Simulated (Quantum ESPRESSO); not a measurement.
**AlN: band edges against volume**

How do the gap and the masses of AlN follow its volume? The cell was relaxed beforehand at this level; its volume lies 0.3 % over that of the starting entry.

Calculated with Quantum ESPRESSO 7.5; DFT PBEsol, scalar-relativistic, plane waves, GBRV ultrasoft pseudopotentials.

The database entry behind the starting cell differs from later determinations by our own check (inner coordinate u about 0.002 short), so it need not match the best structure at ambient conditions.

## Step 1: Set-up

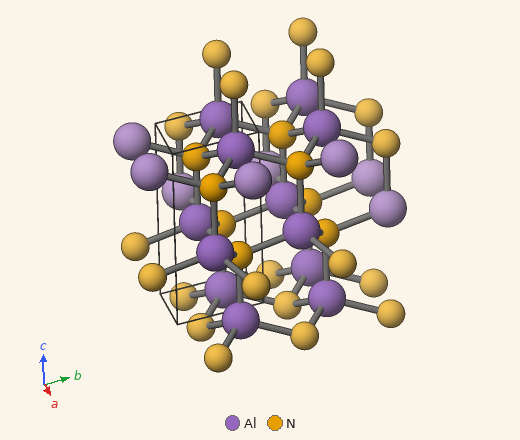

Start, viewed slightly off an axis; aluminium purple, nitrogen orange. 2×2×1 cells are drawn. Some periodic images of atoms are drawn too.

Structure file:

```cif
data_structure
_symmetry_space_group_name_H-M 'P 1'
_symmetry_Int_Tables_number 1
_cell_length_a 3.1151
_cell_length_b 3.1151
_cell_length_c 4.9882
_cell_angle_alpha 90.000
_cell_angle_beta 90.000
_cell_angle_gamma 120.000
_cell_volume 41.92
loop_
_atom_site_label
_atom_site_type_symbol
_atom_site_fract_x
_atom_site_fract_y
_atom_site_fract_z
_atom_site_occupancy
Al1 Al 0.33333 0.66667 0.99909 1
Al2 Al 0.66667 0.33333 0.49909 1
N3 N 0.33333 0.66667 0.38091 1
N4 N 0.66667 0.33333 0.88091 1
```

## Step 2: Ground state

The ground state of the cell from which the strained cells are made.

Input file scf.in:

```
&control
   calculation = 'scf'
   prefix = 'x'
   outdir = './tmp'
   pseudo_dir = './pseudo'
   tprnfor = .true.
   tstress = .true.
/
&system
   ibrav = 0
   nat = 4
   ntyp = 2
   ecutwfc = 45.0
   ecutrho = 270.0
   occupations = 'fixed'
   nbnd = 10
/
&electrons
   conv_thr = 1.0d-12
   mixing_beta = 0.7
   electron_maxstep = 100
/
ATOMIC_SPECIES
 Al     26.9815  Al.upf
 N      14.0070  N.upf
CELL_PARAMETERS angstrom
     3.115056195    0.000000000    0.000000000
    -1.557528097    2.697717799    0.000000000
     0.000000000    0.000000000    4.988247720
ATOMIC_POSITIONS crystal
 Al     0.333333333   0.666666667  -0.000911580
 Al     0.666666667   0.333333333   0.499088420
 N      0.333333333   0.666666667   0.380911580
 N      0.666666667   0.333333333   0.880911580
K_POINTS automatic
 6 6 4 0 0 0
```

Command:

```console
OMP_NUM_THREADS=1 mpirun -n 8 pw.x -nk 8 -in scf.in > scf.out
```

Output:

```text
Program PWSCF v.7.5

     This program is part of the open-source Quantum ESPRESSO suite
     for quantum simulation of materials; please cite
         "P. Giannozzi et al., J. Phys.:Condens. Matter 21 395502 (2009);
         "P. Giannozzi et al., J. Phys.:Condens. Matter 29 465901 (2017);
         "P. Giannozzi et al., J. Chem. Phys. 152 154105 (2020);
     in publications or presentations arising from this work. More details at

     Message from routine setup:
[...]
Total force =     0.000002     Total SCF correction =     0.000000

     Computing stress (Cartesian axis) and pressure

          total   stress  (Ry/bohr**3)                   (kbar)     P=       -0.02
  -0.00000006   0.00000000   0.00000000           -0.01        0.00        0.00
   0.00000000  -0.00000006   0.00000000            0.00       -0.01        0.00
   0.00000000   0.00000000  -0.00000026            0.00        0.00       -0.04

     Writing all to output data dir ./tmp/x.save/ :
     XML data file, charge density, pseudopotentials, collected wavefunctions

   JOB DONE.
[key lines of the parts left out:]
!    total energy              =     -53.94278426 Ry
convergence has been achieved in  18 iterations
```

The job ended after 3.9 s (8 MPI ranks of Arm Neoverse N1, shared host; peak memory 0.08 GiB; 30 s of CPU time).

A gap read on the k-mesh alone can miss the band edges.

Numbers from this step:

```yaml
free_energy: -733.9290 eV
energy_per_atom: -183.4822 eV
volume_per_atom: 10.48 Å³
pressure: -0.002 GPa
gap_on_the_ground_state_mesh: 4.074 eV
```

At this level the gap is 4.07 eV on the k-mesh of the self-consistent run, which can miss the band edges.

## Step 3: Cell, V/V0 = 1

Only what the input leaves free is relaxed, among it some of the cell's degrees of freedom.

The unstrained member of the series.

relax.in, as its differences from scf.in of step 2:

```diff
@@ -1,3 +1,3 @@
 &control
-   calculation = 'scf'
+   calculation = 'vc-relax'
    prefix = 'x'
@@ -7,2 +7,5 @@
    tstress = .true.
+   forc_conv_thr = 1.5d-04
+   etot_conv_thr = 1.0d-06
+   nstep = 40
 /
@@ -14,9 +17,16 @@
    ecutrho = 270.0
-   occupations = 'fixed'
-   nbnd = 10
+   occupations = 'smearing'
+   smearing = 'gaussian'
+   degauss = 0.001
 /
 &electrons
-   conv_thr = 1.0d-12
+   conv_thr = 1.0d-10
    mixing_beta = 0.7
    electron_maxstep = 100
+/
+&ions
+/
+&cell
+   press_conv_thr = 0.1
+   cell_dofree = 'shape'
 /
```

Command:

```console
OMP_NUM_THREADS=1 mpirun -n 8 pw.x -nk 8 -in relax.in > relax.out
```

Output:

```text
[banner, memory and clock lines left out]
Program PWSCF v.7.5

     Message from routine setup:
     using ibrav=0 with symmetry is DISCOURAGED, use correct ibrav instead

     G-vector sticks info

     bravais-lattice index     =            0
     lattice parameter (alat)  =       5.8866  a.u.
     unit-cell volume          =     282.8831 (a.u.)^3
     number of atoms/cell      =            4
     number of atomic types    =            2
[...]
SCF correction compared to forces is large: reduce conv_thr to get better values

     Computing stress (Cartesian axis) and pressure

          total   stress  (Ry/bohr**3)                   (kbar)     P=       -0.01
   0.00000001  -0.00000000  -0.00000000            0.00       -0.00       -0.00
  -0.00000000   0.00000001  -0.00000000           -0.00        0.00       -0.00
   0.00000000   0.00000000  -0.00000020            0.00        0.00       -0.03

     XML data file, charge density, pseudopotentials, collected wavefunctions
[key lines of the parts left out:]
!    total energy              =     -53.94278426 Ry
the Fermi energy is     8.1785 ev
convergence has been achieved in  14 iterations
```

The job ended after 6.5 s (8 MPI ranks; peak memory 0.08 GiB; 51 s of CPU time).

Little changed from the start: no atom moved by 0.005 Å and no cell edge by 0.1 %.

The pressure is 0.00 GPa.

## Step 4: Band edges, V/V0 = 1

The curvature is taken from levels at small steps around each extremum, in 13 directions and at two step lengths.

Input file bands.in:

```
&control
  verbosity = 'high'
   calculation = 'bands'
   prefix = 'x'
   outdir = './tmp'
   pseudo_dir = './pseudo'
/
&system
  nbnd = 18
   ibrav = 0
   nat = 4
   ntyp = 2
   ecutwfc = 45.0
   ecutrho = 270.0
   occupations = 'smearing'
   smearing = 'gaussian'
   degauss = 0.001
/
&electrons
  diago_full_acc = .true.
  diago_thr_init = 1.0d-9
   conv_thr = 1.0d-10
   mixing_beta = 0.7
   electron_maxstep = 100
/
ATOMIC_SPECIES
 Al     26.9815  Al.upf
 N      14.0070  N.upf
CELL_PARAMETERS angstrom
     3.115056195    0.000000000    0.000000000
    -1.557528097    2.697717799    0.000000000
     0.000000000    0.000000000    4.988247720
ATOMIC_POSITIONS crystal
 Al     0.333333333   0.666666667  -0.000911580
 Al     0.666666667   0.333333333   0.499088420
 N      0.333333333   0.666666667   0.380911580
 N      0.666666667   0.333333333   0.880911580
K_POINTS crystal
 212
   0.000000000  0.000000000  0.000000000 1
   0.003966213 -0.001983106  0.000000000 1
   0.000000000  0.003434841  0.000000000 1
   0.000000000  0.000000000  0.006351234 1
   0.002804536  0.001026531  0.000000000 1
   0.002804536 -0.003831067  0.000000000 1
   0.002804536 -0.001402268  0.004491001 1
   0.002804536 -0.001402268 -0.004491001 1
      [... 204 more points cut here ...]
```

Command:

```console
OMP_NUM_THREADS=1 mpirun -n 8 pw.x -nk 8 -in bands.in > bands.out
```

Output:

```text
[banner, memory and clock lines left out]
Program PWSCF v.7.5

     Atomic positions and unit cell read from directory:
     ./tmp/x.save/

     Message from routine setup:
     using ibrav=0 with symmetry is DISCOURAGED, use correct ibrav instead

     G-vector sticks info

     bravais-lattice index     =            0
     lattice parameter (alat)  =       5.8866  a.u.
     unit-cell volume          =     282.8831 (a.u.)^3
     number of atoms/cell      =            4
     number of atomic types    =            2
     number of electrons       =        16.00
[...]
-8.1948  -5.9943   0.9096   6.1215   6.1220   6.7934   6.7942   7.0084
[...]
21.2958  21.3055

          k = 0.0000 0.0040 0.0000 (  1441 PWs)   bands (ev):

[...]
21.2958  21.3055

          k = 0.0000 0.0000 0.0040 (  1443 PWs)   bands (ev):

[...]
21.3072  21.3072

     [... levels at further points cut ...]
          k = 0.0086-0.0086-0.0086 (  1442 PWs)   bands (ev):

    -8.1928  -5.9951   0.9138   6.1154   6.1204   6.7861   6.7937   7.0033
    11.0944  13.4953  17.4538  17.9359  17.9520  19.8406  19.9026  19.9095
    21.2342  21.3009

     XML data file, pseudopotentials, collected wavefunctions
```

The job ended after 10 s (8 MPI ranks; peak memory 0.09 GiB; 80 s of CPU time).

Principal masses from central differences at 0.008 and 0.03 1/Å; none where several bands meet, where no mass tensor could be fitted or where the gap at the point is too small for a parabola; 0.04 and 0.08 1/Å away from Γ, extrapolated to zero step, since the plane-wave count jumps with k. Band extrema:

```csv
band,point,k1,k2,k3,valleys in the zone,degeneracy,E - E_VBM (eV),direct gap there (eV),m1 (m_e),m2 (m_e),m3 (m_e),DOS mass of one valley (m_e),conductivity mass (m_e),non-parabolicity (1/eV)
conduction,Γ,0,0,0,1,1,4.074,4.074,0.287,0.299,0.299,0.295,0.295,-
conduction,"(0,-0.5,0.34)",0,-0.5,0.3369,6,1,4.796,5.907,0.392,0.432,0.832,0.521,0.495,-
conduction,K,0.3333,0.3333,0,2,1,4.878,7.319,0.39,0.631,0.631,0.538,0.523,-
valence,Γ,0,0,0,1,1,0,4.074,0.241,4.43,4.43,1.68,0.651,-
```

The gap is 4.074 eV.

## Step 5: Cell, V/V0 = 0.98

The volume is imposed; shape and ions relax where symmetry leaves them free.

The cell differs from the one that the last finished run ended in (a 3.115 → 3.094 Å, b 3.115 → 3.094 Å, c 4.988 → 4.955 Å).

relax.in: that of step 3 with these lines changed.

```diff
@@ -36,5 +36,5 @@
 CELL_PARAMETERS angstrom
-     3.115056195    0.000000000    0.000000000
-    -1.557528097    2.697717799    0.000000000
-     0.000000000    0.000000000    4.988247720
+     3.094149147    0.000000000    0.000000000
+    -1.547074574    2.679611765    0.000000000
+     0.000000000    0.000000000    4.954768539
 ATOMIC_POSITIONS crystal
```

Command:

```console
OMP_NUM_THREADS=1 mpirun -n 8 pw.x -nk 8 -in relax.in > relax.out
```

Output:

```text
[banner, memory and clock lines left out]
Program PWSCF v.7.5

     Message from routine setup:
     using ibrav=0 with symmetry is DISCOURAGED, use correct ibrav instead

     G-vector sticks info

     bravais-lattice index     =            0
     lattice parameter (alat)  =       5.8471  a.u.
     unit-cell volume          =     277.2254 (a.u.)^3
     number of atoms/cell      =            4
     number of atomic types    =            2
[...]
atom    4 type  2   force =     0.00000000   -0.00000000    0.00000348

     Total force =     0.000007     Total SCF correction =     0.000000

     Computing stress (Cartesian axis) and pressure

          total   stress  (Ry/bohr**3)                   (kbar)     P=       42.27
[...]
0.00000000   0.00028737  -0.00000000            0.00       42.27       -0.00
  -0.00000000  -0.00000000   0.00028733           -0.00       -0.00       42.27

     XML data file, charge density, pseudopotentials, collected wavefunctions
[key lines of the parts left out:]
!    total energy              =     -53.94196921 Ry
the Fermi energy is     8.4275 ev
convergence has been achieved in  19 iterations
```

Elapsed: 10 s, on 8 MPI ranks; peak memory 0.17 GiB; 83 s of CPU time.

Little changed from the start: no atom moved by 0.005 Å and no cell edge by 0.1 %.

The pressure is 4.23 GPa.

## Step 6: Band edges, V/V0 = 0.98

Input file bands.in:

```
&control
  verbosity = 'high'
   calculation = 'bands'
   prefix = 'x'
   outdir = './tmp'
   pseudo_dir = './pseudo'
/
&system
  nbnd = 18
   ibrav = 0
   nat = 4
   ntyp = 2
   ecutwfc = 45.0
   ecutrho = 270.0
   occupations = 'smearing'
   smearing = 'gaussian'
   degauss = 0.001
/
&electrons
  diago_full_acc = .true.
  diago_thr_init = 1.0d-9
   conv_thr = 1.0d-10
   mixing_beta = 0.7
   electron_maxstep = 100
/
ATOMIC_SPECIES
 Al     26.9815  Al.upf
 N      14.0070  N.upf
CELL_PARAMETERS angstrom
     3.095605335    0.000000000    0.000000000
    -1.547802668    2.680872861    0.000000000
     0.000000000    0.000000000    4.950108141
ATOMIC_POSITIONS crystal
 Al     0.333333333   0.666666667  -0.001112293
 Al     0.666666667   0.333333333   0.498887707
 N      0.333333333   0.666666667   0.381112293
 N      0.666666667   0.333333333   0.881112293
K_POINTS crystal
 106
   0.000000000  0.000000000  0.000000000 1
   0.003941447 -0.001970724  0.000000000 1
   0.000000000  0.003413393  0.000000000 1
   0.000000000  0.000000000  0.006302673 1
   0.002787024  0.001020122  0.000000000 1
   0.002787024 -0.003807146  0.000000000 1
   0.002787024 -0.001393512  0.004456663 1
   0.002787024 -0.001393512 -0.004456663 1
      [... 98 more points cut here ...]
```

Command:

```console
OMP_NUM_THREADS=1 mpirun -n 8 pw.x -nk 8 -in bands.in > bands.out
```

Output:

```text
[banner, memory and clock lines left out]
Program PWSCF v.7.5

     Atomic positions and unit cell read from directory:
     ./tmp/x.save/
     Atomic positions from file used, from input discarded

     Message from routine setup:
     using ibrav=0 with symmetry is DISCOURAGED, use correct ibrav instead

     G-vector sticks info

     bravais-lattice index     =            0
     lattice parameter (alat)  =       5.8471  a.u.
     unit-cell volume          =     277.2254 (a.u.)^3
     number of atoms/cell      =            4
     number of atomic types    =            2
[...]
-8.1060  -5.8341   1.0360   6.3189   6.3194   7.0005   7.0013   7.2354
[...]
21.6469  21.6570

          k =-0.0000 0.0039-0.0000 (  1411 PWs)   bands (ev):

[...]
21.6469  21.6570

          k = 0.0000 0.0000 0.0039 (  1411 PWs)   bands (ev):

[...]
21.6587  21.6587

     [... levels at further points cut ...]
          k = 0.0085-0.0085-0.0085 (  1407 PWs)   bands (ev):

    -8.1039  -5.8350   1.0403   6.3129   6.3178   6.9934   7.0008   7.2303
    11.4871  13.8715  17.8427  18.2807  18.2970  20.2797  20.2974  20.3041
    21.5844  21.6523

     XML data file, pseudopotentials, collected wavefunctions
```

Wall time 5.3 s (8 MPI ranks); peak memory 0.17 GiB; 41 s of CPU time.

Principal masses from central differences at 0.008 and 0.03 1/Å; none where several bands meet, where no mass tensor could be fitted or where the gap at the point is too small for a parabola; 0.04 and 0.08 1/Å away from Γ, extrapolated to zero step, since the plane-wave count jumps with k. Band extrema:

```csv
band,point,k1,k2,k3,valleys in the zone,degeneracy,E - E_VBM (eV),direct gap there (eV),m1 (m_e),m2 (m_e),m3 (m_e),DOS mass of one valley (m_e),conductivity mass (m_e),non-parabolicity (1/eV)
conduction,Γ,0,0,0,1,1,4.24,4.24,0.296,0.307,0.307,0.303,0.303,-
valence,Γ,0,0,0,1,1,0,4.24,0.246,4.31,4.31,1.66,0.662,-
```

The gap is 4.240 eV, +166 meV against the first member of the series.

## Step 7: Cell, V/V0 = 1.02

The cell differs from the one that the last finished run ended in (a 3.096 → 3.136 Å, b 3.096 → 3.136 Å, c 4.950 → 5.021 Å).

relax.in: that of step 5 with these lines changed.

```diff
@@ -36,5 +36,5 @@
 CELL_PARAMETERS angstrom
-     3.094149147    0.000000000    0.000000000
-    -1.547074574    2.679611765    0.000000000
-     0.000000000    0.000000000    4.954768539
+     3.135686307    0.000000000    0.000000000
+    -1.567843154    2.715584000    0.000000000
+     0.000000000    0.000000000    5.021283436
 ATOMIC_POSITIONS crystal
```

Command:

```console
OMP_NUM_THREADS=1 mpirun -n 8 pw.x -nk 8 -in relax.in > relax.out
```

Output:

```text
[banner, memory and clock lines left out]
Program PWSCF v.7.5

     Message from routine setup:
     using ibrav=0 with symmetry is DISCOURAGED, use correct ibrav instead

     G-vector sticks info

     bravais-lattice index     =            0
     lattice parameter (alat)  =       5.9256  a.u.
     unit-cell volume          =     288.5408 (a.u.)^3
     number of atoms/cell      =            4
     number of atomic types    =            2
[...]
atom    4 type  2   force =    -0.00000000    0.00000000   -0.00001028

     Total force =     0.000021     Total SCF correction =     0.000000

     Computing stress (Cartesian axis) and pressure

          total   stress  (Ry/bohr**3)                   (kbar)     P=      -38.38
[...]
-0.00000000  -0.00026084  -0.00000000           -0.00      -38.37       -0.00
   0.00000000   0.00000000  -0.00026096            0.00        0.00      -38.39

     XML data file, charge density, pseudopotentials, collected wavefunctions
[key lines of the parts left out:]
!    total energy              =     -53.94205038 Ry
the Fermi energy is     7.9364 ev
convergence has been achieved in  15 iterations
```

Elapsed: 11 s, on 8 MPI ranks; peak memory 0.17 GiB.

Little changed from the start: no atom moved by 0.005 Å and no cell edge by 0.1 %.

The pressure is -3.84 GPa.

## Step 8: Band edges, V/V0 = 1.02

Input file bands.in:

```
&control
  verbosity = 'high'
   calculation = 'bands'
   prefix = 'x'
   outdir = './tmp'
   pseudo_dir = './pseudo'
/
&system
  nbnd = 18
   ibrav = 0
   nat = 4
   ntyp = 2
   ecutwfc = 45.0
   ecutrho = 270.0
   occupations = 'smearing'
   smearing = 'gaussian'
   degauss = 0.001
/
&electrons
  diago_full_acc = .true.
  diago_thr_init = 1.0d-9
   conv_thr = 1.0d-10
   mixing_beta = 0.7
   electron_maxstep = 100
/
ATOMIC_SPECIES
 Al     26.9815  Al.upf
 N      14.0070  N.upf
CELL_PARAMETERS angstrom
     3.134413004    0.000000000    0.000000000
    -1.567206503    2.714481287    0.000000000
     0.000000000    0.000000000    5.025363890
ATOMIC_POSITIONS crystal
 Al     0.333333333   0.666666667  -0.000743505
 Al     0.666666667   0.333333333   0.499256495
 N      0.333333333   0.666666667   0.380743505
 N      0.666666667   0.333333333   0.880743505
K_POINTS crystal
 106
   0.000000000  0.000000000  0.000000000 1
   0.003990859 -0.001995429  0.000000000 1
   0.000000000  0.003456185  0.000000000 1
   0.000000000  0.000000000  0.006398492 1
   0.002821963  0.001032910  0.000000000 1
   0.002821963 -0.003854873  0.000000000 1
   0.002821963 -0.001410982  0.004524417 1
   0.002821963 -0.001410982 -0.004524417 1
      [... 98 more points cut here ...]
```

Command:

```console
OMP_NUM_THREADS=1 mpirun -n 8 pw.x -nk 8 -in bands.in > bands.out
```

Output:

```text
[banner, memory and clock lines left out]
Program PWSCF v.7.5

     Atomic positions and unit cell read from directory:
     ./tmp/x.save/
     Atomic positions from file used, from input discarded

     Message from routine setup:
     using ibrav=0 with symmetry is DISCOURAGED, use correct ibrav instead

     G-vector sticks info

     bravais-lattice index     =            0
     lattice parameter (alat)  =       5.9256  a.u.
     unit-cell volume          =     288.5408 (a.u.)^3
     number of atoms/cell      =            4
     number of atomic types    =            2
[...]
-8.2804  -6.1475   0.7884   5.9303   5.9308   6.5932   6.5940   6.7913
[...]
20.9564  20.9658

          k = 0.0000 0.0040-0.0000 (  1461 PWs)   bands (ev):

[...]
20.9564  20.9658

          k = 0.0000 0.0000 0.0040 (  1461 PWs)   bands (ev):

[...]
20.9674  20.9674

     [... levels at further points cut ...]
          k = 0.0086-0.0086-0.0086 (  1461 PWs)   bands (ev):

    -8.2784  -6.1483   0.7926   5.9243   5.9293   6.5857   6.5935   6.7861
    10.7153  13.1305  17.0795  17.6001  17.6159  19.4183  19.5197  19.5267
    20.8958  20.9613

     XML data file, pseudopotentials, collected wavefunctions
```

Elapsed: 5.8 s, on 8 MPI ranks; peak memory 0.17 GiB; 45 s of CPU time.

Principal masses from central differences at 0.008 and 0.03 1/Å; none where several bands meet, where no mass tensor could be fitted or where the gap at the point is too small for a parabola; 0.04 and 0.08 1/Å away from Γ, extrapolated to zero step, since the plane-wave count jumps with k. Band extrema:

```csv
band,point,k1,k2,k3,valleys in the zone,degeneracy,E - E_VBM (eV),direct gap there (eV),m1 (m_e),m2 (m_e),m3 (m_e),DOS mass of one valley (m_e),conductivity mass (m_e),non-parabolicity (1/eV)
conduction,Γ,0,0,0,1,1,3.912,3.912,0.278,0.291,0.291,0.287,0.287,-
valence,Γ,0,0,0,1,1,0,3.912,0.236,4.53,4.53,1.69,0.641,-
```

The gap is 3.912 eV, -162 meV against the first member of the series.

(Continued in part 2 of 3.)

[Launcher and loader lines and one remark on files are left out of these logs.]

[Logs are printed without paths, hosts, clocks, repeated set-up lines and the standing remarks that a program may print on its own settings, such as how far it seeks lower states.]

[Hosts, paths, dates, database ids (printed as entryN), source tags and the programs' standing remarks are cut or masked in the printed files.]
